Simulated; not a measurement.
# ThSiO4 (I4_1/amd): V_Th, q = 0, part 2 of 2

Wanted: the geometry of V_Th at charge 0 in ThSiO4 (I4_1/amd), and the states that it brings. We take a cell of 96 host atoms with 1 Th taken out.

Plane-wave PAW DFT, PBEsol; relaxation and single points of a defect supercell.

So far: The structure; Relaxing the atoms, PBEsol.

**3. Single point on the relaxed structure**

Level of this step: plane-wave PAW DFT, PBEsol; single point of a supercell; PAW set soft_1.

The energy is taken again at one point at (¼, ¼, ¼), on the same structure. This run also reports how far each state near the gap is spread, and the spin density at the nuclei.

The sampling is now one point at (¼, ¼, ¼).

Contents of q0_M4.semi/input.yaml:

```yaml
crystal:
  checkpoint: "../q0_M4.relax.run"
  host: checkpoint
basis:
  ecutwfc: 420
  xc_grid: 2
hamiltonian:
  xc: pbesol
  pseudopotentials: { kind: paw, paw: { folder: soft_1 }, xc_functional: pbe }
kpoints:
  mp_grid: { grid: [1, 1, 1], shift: [0.25, 0.25, 0.25] }
magnetization:
  spin_polarized: true
  initial_magnetization: 4
  spin_locking: { lock_magnetization: hard }
scf:
  occupations: { method: fermi_dirac, width: 0.01 }
  max_iter: 60
output:
  forces: true
  charged_corrections:
    epsilon: [3.7, 3.7, 3.93]
    static_epsilon: [13.49, 13.49, 12.0]
    defect_position: [0.75, 0.75, 0.5]
  eigenvalues: true
  eigenstates: { localisation: true }
  populations: true
  efg: {}
  write_density: true
  write_potential: true
  volumetric_format: npy
checkpoint:
  read: "../q0_M4.relax.run"
  write: "../q0_M4.semi.run"
  compress: false
  write_wavefunctions: false
  write_every: 100000
```

Run with:

```sh
> dft run input.yaml --threads 4 --pin off --max-ram 17899MiB --backend cpu --events-out ev --progress --plain --runs-dir out
```

Numbers of over 12 decimals in the logs are rounded to 6 here.

What it wrote:

```text
[...]
crystal.checkpoint: the structure is that of <dir>, a `relax` run, at its step 10: its result, under pbesol at a charge of 0 e; 95 atoms read, 0 with a starting moment; crystal.structure_sha256 for this input is
Th: projections on atomic orbitals take those of the free atom [Xe 4f14 5d10] 5f0 6s2 6p6 6d2 7s2, of charge +0.00 (hamiltonian.pseudopotentials.projection_atoms); [...]
Th: output.efg is read without spin–orbit coupling, which moves field gradients at and beside such atoms by some per cent and up to a factor of two; PAW files take it under magnetization.noncollinear and magnetization.spin_orbit
[...]
Crystal: 95 atoms, lattice volume = 1281.617 Å³
Basis set: ecut = 420 eV, 25017 PW (Γ), exchange–correlation on 160×160×160 points (8 copies of the dense FFT grid, shifted against one another)
Bands: 411, of which v1, the nominal top of the filled ones, is band 314 counted from 1 (313 counted from 0)
Symmetry: 1 space group operations
[...]
k-points: 1
[...]
Starting moments: Σ|m| = 4 μB on 95 of 95 sites; this step starts from the density that it was given
[...]
SCF iter  23: F=-241907.515330 eV  HF=-241907.515330 eV  |F-HF|=2.62e-9  |Δ(HF+E_count)|=   9.95e-9  Δρ=6.83e-7 (↑3.33e-7 ↓6.83e-7)  dr2=1.42e-8  dr2_m=1.50e-9  M=4.000 μB ∫|m|=4.356 μB  ethr=1.59e-11  ⟨swp⟩=15.5  Hψ=5378  notcnv=0
SCF 1 converged in 23 iterations: F = -241907.515330 eV  dr2 = 1.42e-8
[...]
SCF converged after 23 iterations
Stability checked in part: among states of this total moment the steps that led to this state did not find it unstable. No probe was made; neither looks for a lower state of another moment (fixed_total_moment; see scf.lower_state_search)
Magnetization: 4.0000 μB (316.0000 up, 312.0000 down)
Absolute magnetization: 4.3617 μB (∫|ρ↑−ρ↓|, with the PAW one-centre terms)
[...]
Per-site moments (μB) at R_I (Å): [(-0.000467151, 0.967269), (0.000485389, 0.969112), (-0.000246128, 0.676301), [... 92 left out ...]
Free energy (F): -241907.515330 eV
[...]
Internal energy: -241907.500163 eV  (E = F + TS)
E sigma→0 (E₀):  -241907.507747 eV
Entropy (-TS):   -0.015167 eV (-0.160 meV/atom)
Fermi energy:    6.972427 (↑ 9.535092, ↓ 6.972427) eV
[...]
--- Forces (eV/Å), atoms counted from 1 ---
  atom   1  Th     0.03865213    -0.01502222    -0.02441157
  atom   2  Th     0.01816899    -0.12436865     0.00641223
  [... 12 atoms left out ...]
  atom  15  Si    -0.01728816    -0.02120855     0.22052656
  [... 32 atoms left out ...]
  atom  48  O      0.01002575    -0.12588326     0.07528320
  [... 7 atoms left out ...]
  atom  56  O      0.10221673     0.00537782    -0.08632169
  [... 22 atoms left out ...]
  atom  79  O     -0.01904000    -0.07259288     0.13233875
  [... 1 atom left out ...]
  atom  81  O      0.00545654     0.10307023     0.08010074
  atom  82  O     -0.07842633    -0.01668914    -0.14279387
  [... 3 atoms left out ...]
  atom  86  Si    -0.01878837    -0.01652965    -0.21678373
  [... 1 atom left out ...]
  atom  88  O     -0.12540931     0.00965075    -0.08195708
  atom  89  O     -0.03220854     0.12487206     0.14287592
  [... 4 atoms left out ...]
  atom  94  O      0.13278821    -0.03231066    -0.14783799
  [... 1 atom left out ...]
  max |Σ_I F_I| component: 5.10e-5 eV/Å
--- PAW observables at the nuclei: V_zz in 10²¹ V/m², potentials from the cell's mean, atoms counted from 1 ---
  [... 28 lines on atoms farther from the defect left out ...]
  atom  15  Si V_zz =    +2.013839   η = 0.3410   by run symmetry: allowed
            electrostatic potential = -1361.517299 V   contact ρ = 12819.093380 e/Å³   contact ρ_s (e/Å³): all electrons -0.155530, valence -0.160946
  [... 64 lines on atoms farther from the defect left out ...]
  atom  48  O  V_zz =    -6.979201   η = 0.4846   by run symmetry: allowed
[...]
atom  56  O  V_zz =    -7.097354   η = 0.5166   by run symmetry: allowed
[...]
atom  79  O  V_zz =    -4.756816   η = 0.8064   by run symmetry: allowed
[...]
atom  81  O  V_zz =    -7.063685   η = 0.5087   by run symmetry: allowed
[...]
atom  82  O  V_zz =    -4.771126   η = 0.8060   by run symmetry: allowed
[...]
atom  86  Si V_zz =    +2.008787   η = 0.3186   by run symmetry: allowed
[...]
atom  88  O  V_zz =    -7.006743   η = 0.4932   by run symmetry: allowed
[...]
atom  89  O  V_zz =    -4.008107   η = 0.8678   by run symmetry: allowed
[...]
atom  94  O  V_zz =    -3.915420   η = 0.8733   by run symmetry: allowed
[...]
--- Band table (eV) ---
[...]
--- Löwdin populations: 95 sites ---
  site symbol       q [e]    m [muB]
     0     Th     10.8180    -0.0037
     1     Th     10.8257    -0.0020
  [... 12 atoms left out ...]
    14     Si      2.4002    -0.0248
  [... 32 atoms left out ...]
    47      O      6.5210     0.3080
  [... 7 atoms left out ...]
    55      O      6.5197     0.3181
  [... 22 atoms left out ...]
    78      O      6.5467     0.2800
  [... 1 atom left out ...]
    80      O      6.5200     0.3171
    81      O      6.5472     0.2796
  [... 3 atoms left out ...]
    85     Si      2.4003    -0.0248
  [... 1 atom left out ...]
    87      O      6.5207     0.3090
    88      O      6.5463     0.2932
  [... 4 atoms left out ...]
    93      O      6.5465     0.2942
  [... 1 atom left out ...]
  spilling = 0.007417 (of n_electrons = 628.000000)
```

Wall time 2.4 min (4 threads of Arm Neoverse V2, shared host); peak memory 5 GiB.

Reading the cycles: dr2 is the Hartree energy of the density residual (eV), the measure of convergence; HF is the Harris–Foulkes estimate of the energy, which meets the free energy F at convergence.

Under PBEsol at one point at (¼, ¼, ¼) the largest force component on this structure is 0.29 eV/Å, so it isn't at rest in these settings.

From eigenstates.tsv, first k-point; energies on the run's zero. The participation number counts the atoms that a state is spread over, of 95; bands count from 0.

| spin | band | energy (eV) | occupation | participation | largest share on | share |
| --- | --- | --- | --- | --- | --- | --- |
| down | 306 | 6.759 | 1.00 | 25.4 | O94 | 0.09 |
| down | 307 | 6.796 | 1.00 | 17.6 | O89 | 0.11 |
| down | 308 | 6.880 | 1.00 | 43.4 | O89 | 0.05 |
| down | 309 | 6.912 | 1.00 | 39.9 | O56 | 0.06 |
| down | 310 | 6.950 | 0.91 | 19.4 | O82 | 0.14 |
| down | 311 | 6.957 | 0.83 | 19.5 | O94 | 0.14 |
| down | 312 | 6.986 | 0.21 | 10.6 | O48 | 0.15 |
| down | 313 | 7.000 | 0.06 | 11.7 | O56 | 0.15 |
| down | 314 | 7.065 | 0.00 | 16.6 | O82 | 0.13 |
| down | 315 | 7.076 | 0.00 | 14.9 | O79 | 0.14 |
| down | 316 | 12.238 | 0.00 | 13.1 | Th25 | 0.16 |
| up | 310 | 6.675 | 1.00 | 52.2 | O20 | 0.05 |
| up | 311 | 6.683 | 1.00 | 35.3 | O79 | 0.06 |
| up | 312 | 6.795 | 1.00 | 38.0 | O84 | 0.05 |
| up | 313 | 6.804 | 1.00 | 46.1 | O88 | 0.03 |
| up | 314 | 6.821 | 1.00 | 32.4 | O94 | 0.09 |
| up | 315 | 6.829 | 1.00 | 26.9 | O82 | 0.09 |
| up | 316 | 12.237 | 0.00 | 13.1 | Th25 | 0.16 |
| up | 317 | 12.290 | 0.00 | 17.8 | Th13 | 0.17 |
| up | 318 | 12.301 | 0.00 | 23.3 | Th49 | 0.09 |
| up | 319 | 12.315 | 0.00 | 15.6 | Th13 | 0.16 |
| up | 320 | 12.323 | 0.00 | 22.8 | Th49 | 0.09 |

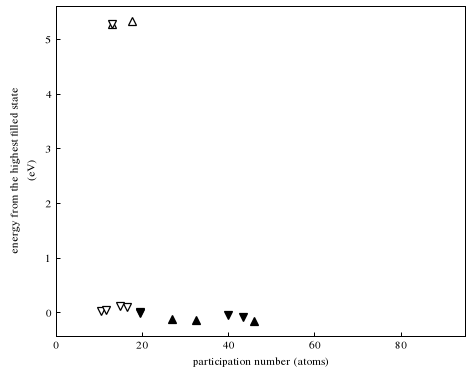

States next to the filling edge at the first k-point: energy against spread. Filled marks are occupied, open marks empty; triangles up and down are the spins.

Valence electrons by atom (Löwdin), nearest atoms first, with the excess over far atoms of the same element, which can also hold differences between inequivalent host sites (the log counts sites from 0):

| atom | distance from the centre (Å) | electrons | excess |
| --- | --- | --- | --- |
| O89 | 2.47 | 6.546 | -0.069 |
| O82 | 2.47 | 6.547 | -0.068 |
| O94 | 2.48 | 6.546 | -0.068 |
| O79 | 2.48 | 6.547 | -0.068 |
| O56 | 2.58 | 6.520 | -0.095 |
| O81 | 2.58 | 6.520 | -0.095 |
| O48 | 2.59 | 6.521 | -0.094 |
| O88 | 2.60 | 6.521 | -0.094 |

The largest moments in the atoms' spheres: O56 0.23, O81 0.23, O88 0.22, O48 0.22, O94 0.21, O89 0.21 μB.

Isotropic hyperfine couplings from the contact spin densities (Fermi contact term with core polarisation, no dipolar part), the largest:

| atom | isotope | distance from the centre (Å) | contact spin density (e/Å³) | A (MHz) |
| --- | --- | --- | --- | --- |
| Th38 | 229Th | 3.77 | -1.12 | -6.0 |
| Th74 | 229Th | 3.78 | -1.12 | -6.0 |
| Th85 | 229Th | 3.78 | -1.11 | -5.9 |
| Th50 | 229Th | 3.77 | -1.11 | -5.9 |
| Si86 | 29Si | 3.16 | -0.156 | 5.1 |
| Si15 | 29Si | 3.16 | -0.156 | 5.1 |
| Th25 | 229Th | 7.13 | -0.918 | -4.9 |
| Th49 | 229Th | 7.12 | -0.912 | -4.9 |
| Si64 | 29Si | 3.98 | -0.135 | 4.5 |
| Si87 | 29Si | 3.97 | -0.135 | 4.4 |

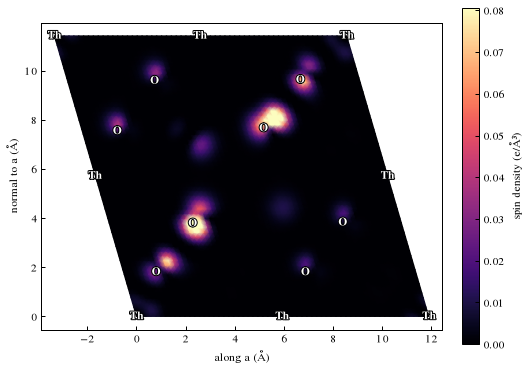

Spin density in the ac plane at fractional y = 0.750, through the centre, with atoms of Th and O within 0.45 Å of it.

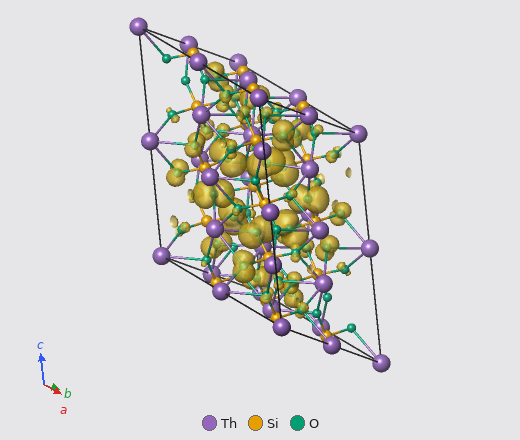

Surface of spin density = 0.019 e/Å³, which holds about 70 % of the integral of its size. Bonds to atoms that aren't drawn are left out.

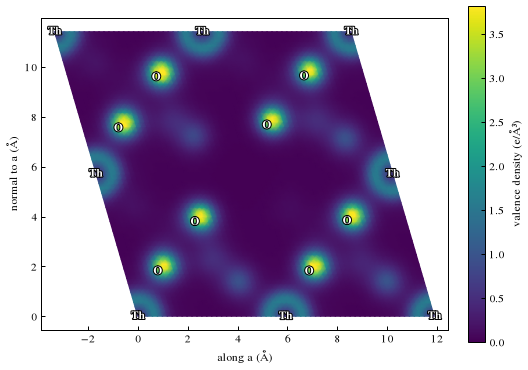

Valence density in the ac plane at fractional y = 0.750, through the centre, with atoms of Th and O within 0.45 Å of it. It is the smooth field of the valence electrons, not physical close to the nuclei.

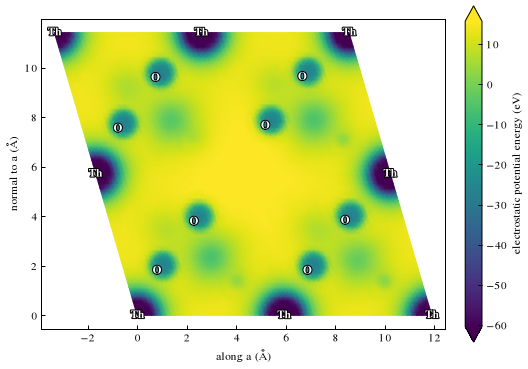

Electrostatic potential energy in the ac plane at fractional y = 0.750, through the centre, with atoms of Th and O within 0.45 Å of it. With pseudopotentials it is smooth inside the atoms' cores, unlike the true potential.

From the caveats of place-levels on the PBEsol run of this state at one point at (¼, ¼, ¼), each cut to its opening words:

- charge 0 (4 μB): its displacements don't fall off away from the defect: farther atoms stand 0.017 Å off the host's places

**4. Results**

| Item | Value |
| --- | --- |
| charge | 0 |
| total moment | 4.00 μB, locked in the input |
| energy gained in the first finished relaxation of this state as set up | 3.09 eV, from the randomly displaced start |
| largest displacement from the ideal sites | 0.15 Å |
| atoms nearest to the centre | O 2.47, O 2.47, O 2.48, O 2.48, O 2.58, O 2.58, O 2.59, O 2.60 Å |
| states at the filling edge | filled in part |
| largest moment in an atom's sphere | 0.23 μB on O56, 2.6 Å from the centre; 5 others come within a tenth of that |

**Reading.** At charge 0 the cell relaxes by 3.09 eV from its start (a figure that depends in part on that start) in its first finished relaxation; after the last one (PBEsol) atoms stand up to 0.15 Å from the ideal sites. place-levels (PBEsol) holds charge 0 at 4 μB (lowest), 2 μB (0.02 eV over the lowest) and 0 μB (0.36 eV over the lowest), and puts (0/−1) at 0.16 eV above the valence top, with a gap of 4.99 eV. The energy fell by 3.085 eV from the randomly displaced start; against the sites as typed, O48 ends farthest off, by 0.15 Å, once the mean shift is taken out. Under PBEsol at one point at (¼, ¼, ¼), some levels at the filling edge are filled in part, under a smearing of 0.01 eV. Limits: one k-point off the zone centre stands for the whole zone; PBEsol makes the gap too small and tends to spread out bound carriers; spin–orbit coupling, which can matter with heavy atoms, is left out; force components of up to 0.29 eV/Å remain in a run at the final settings.

[Logs are printed without paths, hosts, clocks, repeated set-up lines and the standing remarks that a program may print on its own settings, such as how far it seeks lower states.]

[Hosts, paths, dates, database ids (printed as entryN), source tags and the programs' standing remarks are cut or masked in the printed files.]

[A defect's name tells the site on which it was built; relaxed atoms can leave that site.]

[For some hosts the program warned that the k-mesh of the response run may be too coarse for force constants and the static dielectric constant; such warnings are not shown here.]
